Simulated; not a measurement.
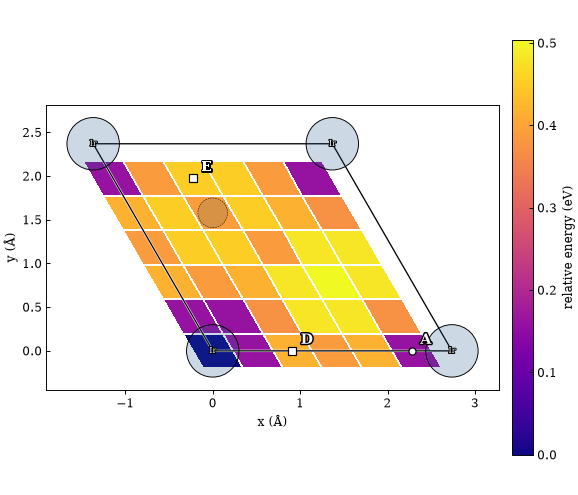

CO on an Ir(111) slab cut from the Fm-3m phase, its upper half relaxed before the scan (12 atoms of substrate and one adsorbate in a 2 × 2 cell). 
- CO is moved over the surface cell; relaxed at each place: the height of the adsorbate's atoms; substrate rigid; the origin of the map has the adsorbate above Ir9.
- Places are given modulo a cell vector. The map is drawn in real space over the plane of the surface.
- The grid has 6 × 6 points; 10 points were computed and 26 follow by symmetry.
- Places are given in fractions of the 1 × 1 surface cell.
- All energies are given in eV relative to the lowest grid point.
- The runs have no spin polarisation; a magnetic state may lie lower.
- Method: DFT PBE, scalar-relativistic, plane waves, PAW. Settings: cutoff 420 eV, k-mesh 6×6×1, gaussian smearing 0.1 eV, no spin polarisation.

The picture shows one coloured cell a grid point, labelled circles for the atoms of the top layer and small ones for the second layer, the outline of one cell of the plane, lettered points.

### Rank the lettered points by energy, lowest first.

A (0.160 eV), D (0.416 eV), E (0.453 eV).

PAW datasets: the set soft_1.

Timing: the run behind this (14 atoms in its input) needed 31 min of wall time on 4 threads of Arm Neoverse N1. Command: `dft run input.yaml --threads 4 --pin off --max-ram 12288MiB --backend cpu --events-out ev --progress --plain --runs-dir out`. The host was shared, and the program was a development build.
